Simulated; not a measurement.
A series of runs on InSe (layers cut from the bulk crystal).

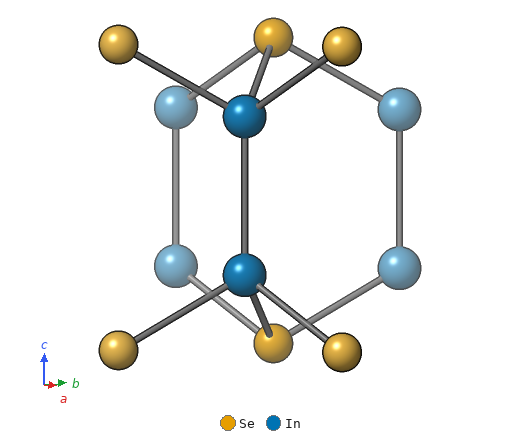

The structure (selenium orange, indium blue). Some periodic images of atoms are drawn too.

The cell holds 4 atoms: 2 Se and 2 In. Its edges and angles: a = 4.028 Å, b = 4.028 Å, c = 34.000 Å, α = 90.0°, β = 90.0°, γ = 120.0°. It derives from InSe. Vacuum lies along c.

```xyz
4
Lattice="4.0284 0.0000 0.0000 -2.0142 3.4887 0.0000 0.0000 0.0000 34.0000" Properties=species:S:1:pos:R:3
Se    0.0000    2.3258   14.3084
In    2.0142    1.1629   15.6028
In    2.0142    1.1629   18.3972
Se    0.0000    2.3258   19.6916
```

The structure was relaxed with PBE-D3(BJ). The runs that relaxed it are not among those shown. PAW set soft_2, made with PBE.

G0W0 on PBE, 6×6×1 mesh, default PAW files, bands and screening cutoff raised together. Program: an electronic-structure code.

```csv
run,1000 / bands,G0W0 gap (eV)
"1455 bands, 120 eV",0.6873,2.826
"389 bands, 48 eV",2.571,2.818
"156 bands, 24 eV",6.41,2.835
```

**Question.** Fit the values against 1000 / bands by a straight line and predict the withheld run, 805 bands, 80 eV (1000 / bands = 1.242). How good is the prediction?

Least squares: the means are x = 3.223 and y = 2.826 eV; Σ(x − x̄)(y − ȳ) = 0.03221 and Σ(x − x̄)² = 17.01, so the slope is 0.001893.

G0W0: 2.820 +0.00189 x eV, with an r.m.s. residual of 0.005 eV. It predicts 2.822 eV; the run gave 2.832 eV, a miss of +0.010 eV, 60 % of the range of the series.

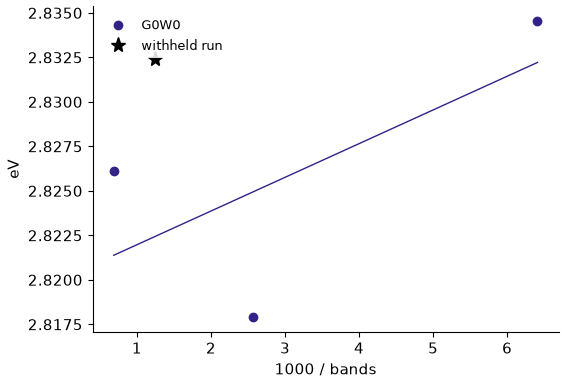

The fit and the withheld run.

The intercept estimates the gap at the basis limit on this mesh.

Limits: not at the basis limit; coarse mesh for a sheet; no spin-orbit coupling.

[Paths, hosts, dates, memory and timing lines, banners, echoed tables and standing remarks are left out of the program output.]

Measured cost of this study's runs, whether or not they are used above (G0W0, PBE, InSe, 4 atoms, k-mesh 6×6×1, cutoff 420 eV, contour deformation), all on 1 × NVIDIA H100 80GB HBM3 (shared by up to 6 runs) with 3 threads of AMD EPYC 7R13 (Zen 3), shared host:

| empty bands | screening cutoff | wall time |
| --- | --- | --- |
| 776 | 80 eV | 35 s |
| 360 | 48 eV | 31 s |
| 127 | 24 eV | 15 s |
| 1426 | 120 eV | 2 min |

[Logs are printed without paths, hosts, clocks, repeated set-up lines and the standing remarks that a program may print on its own settings, such as how far it seeks lower states.]

[Runs of the session that timed out or met a known fault of the program may be left out.]

[Cells called generated may have been cut or substituted from an entry of the Crystallography Open Database or the Materials Project.]

[Hosts, paths, dates, database ids (printed as entryN), source tags and the programs' standing remarks are cut or masked in the printed files.]
